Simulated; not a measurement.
# BeS: B_T against temperature, fitted and tested on a withheld row

The database entry behind the starting cell differs from later determinations by our own check (0.1 to 0.3 % short, probably kX units), so it need not match the best structure at ambient conditions.

System: BeS, 1 Be and 1 S in the cell, space group F-43m. Cell as run: a = 3.405, b = 3.405, c = 3.405 Å, angles 60.0, 60.0, 60.0°, 2 atoms. From the study “Quasi-harmonic thermodynamics of BeS (F-43m)”.

Method: DFT PBE+D3(BJ), scalar-relativistic, plane waves, PAW. Settings shared by all rows: cutoff 487.2 eV, 8×8×8 k-mesh, fixed occupations, 4×4×4 q-mesh. The program's warnings: phonon interpolation lacks quadrupole term and thermal expansion settings.

Quasi-harmonic; a, b, c are the run's own cell vectors.

Computed values, one withheld:

| temperature (K) | B_T (GPa) |
| --- | --- |
| 0 | 97.54 |
| 50 | 97.53 |
| 100 | 97.47 |
| 150 | 97.28 |
| 200 | 96.95 |
| 250 | 96.53 |
| 298.15 | 96.06 |
| 300 | 96.04 |
| 350 | 95.52 |
| 400 | 94.98 |
| 450 | 94.42 |
| 500 | 93.85 |
| 550 | 93.28 |
| 600 | 92.69 |
| 650 | ? |
| 700 | 91.51 |
| 750 | 90.91 |
| 800 | 90.31 |

Choose a law, fit it, and give the withheld B_T (temperature = 650 K).

**Law.** Once most modes are excited, both the growth of the volume and the vibrations' own part of the curvature go almost in proportion to T, so B_T is close to a straight line. Only rows from 300 K up are used. In symbols, B_T = c0 + c1 τ, τ = T/100 K, with B_T in GPa.

**Fit.** Least squares on 10 rows: the means are 5.4 for τ and 93.351 for the value; the sums about the means are Sxx = 26.4 and Sxy = -30.399. So c1 = Sxy/Sxx = -1.1515 and c0 = 93.351 − c1 × 5.4 = 99.569.

| temperature (K) | τ | computed | fit | computed − fit |
| --- | --- | --- | --- | --- |
| 300 | 3 | 96.04 | 96.115 | -0.075 |
| 350 | 3.5 | 95.52 | 95.539 | -0.019 |
| 400 | 4 | 94.98 | 94.963 | 0.017 |
| 450 | 4.5 | 94.42 | 94.387 | 0.033 |
| 500 | 5 | 93.85 | 93.811 | 0.038 |
| 550 | 5.5 | 93.28 | 93.236 | 0.044 |
| 600 | 6 | 92.69 | 92.660 | 0.030 |
| 700 | 7 | 91.51 | 91.508 | 0.002 |
| 750 | 7.5 | 90.91 | 90.933 | -0.023 |
| 800 | 8 | 90.31 | 90.357 | -0.047 |

The modulus falls by 1.15 GPa for each 100 K, 1.2 % of its value at 300 K.

**Prediction.** At temperature = 650 K, τ = 6.5, so the law predicts 92.084 GPa. The computed value is 92.10 GPa, 0.016 above the prediction (under 0.1 % of it). The row lies between fitted rows, so this is an interpolation. The miss is smaller than the rms residual of the fit, 0.038.

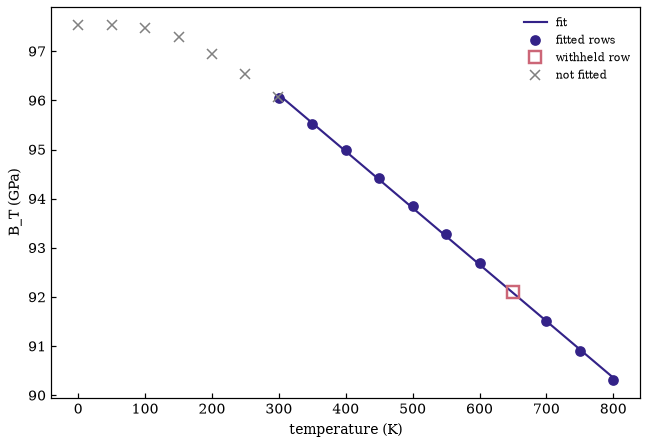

The rows, the fitted law and the withheld row.

Measured cost: 2.4 min on 4 threads of Arm Neoverse V2, shared host (DFPT phonons and thermal expansion, PBE+D3(BJ), BeS, 2 atoms, k-mesh 8×8×8, cutoff 487.2 eV, q-mesh 4×4×4).

[Hosts, paths, dates, database ids (printed as entryN), source tags and the programs' standing remarks are cut or masked in the printed files.]

[A step with changed settings may run another functional than the one named; its input shows which.]

[Pressures of single members of a volume series are the stress at the run's cutoff; with an incomplete basis they can lie off −dE/dV of the same runs, and they are not shown converged.]
